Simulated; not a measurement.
# A sum rule for CsBr

CsBr in the cubic space group Pm3̄m, a = 4.286 Å. The program computed the response with r²SCAN, for independent particles, on a mesh of 8 × 8 × 8 k-points with the bands interpolated in between, with Gaussian lines of 0.17 eV full width.

By the Kramers–Kronig relation, ε₂ at all energies fixes ε₁ at zero, which with the ions held still is ε∞.

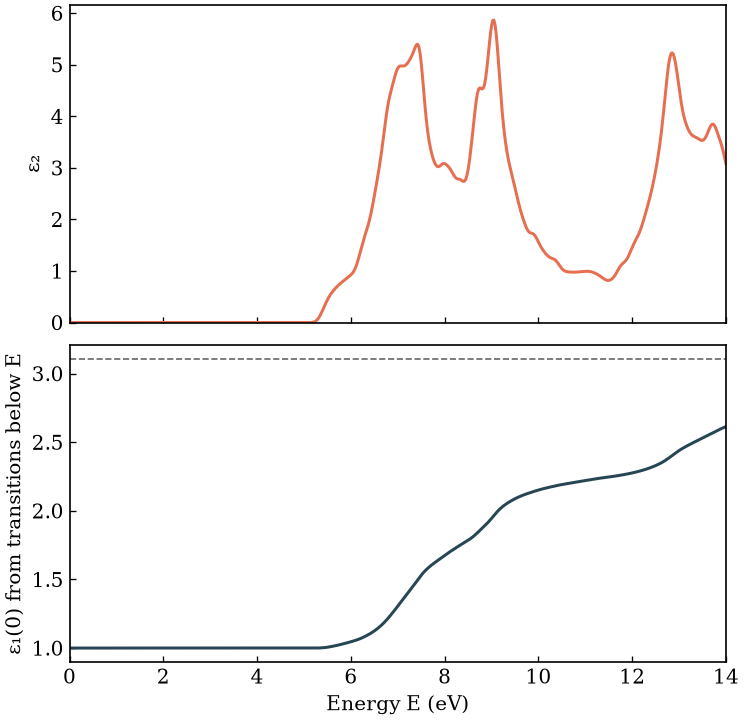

The lower curve adds up the transitions by ε₁(0) = 1 + (2/π) ∫ ε₂(E)/E dE, from zero to the energy on the axis. The dashed line marks where the run's own curve of ε₁ starts, 3.10. Half of what exceeds 1 is reached at 9.3 eV; transitions above 12 eV add 0.83. The integral ends at 2.61; the missing 0.49 belongs to transitions beyond the plot. Weighted with E instead of 1/E, the same integral counts electrons: up to 14 eV it comes to 8.2 electrons for each CsBr.

Local fields, left out here, as a rule lower ε∞. The attraction between electron and hole is left out; with a gap this wide it binds excitons that shape the first part of a measured spectrum. r²SCAN as a rule gives too small a gap, and with it too large a dielectric constant.

Cost of the run (SCF, optical response and bands, r2SCAN, CsBr, 2 atoms, k-mesh 5×5×5, cutoff 500 eV, dense mesh 8×8×8): 6.8 s of wall time on 4 threads of Intel Xeon 6975P-C (Granite Rapids), shared host.
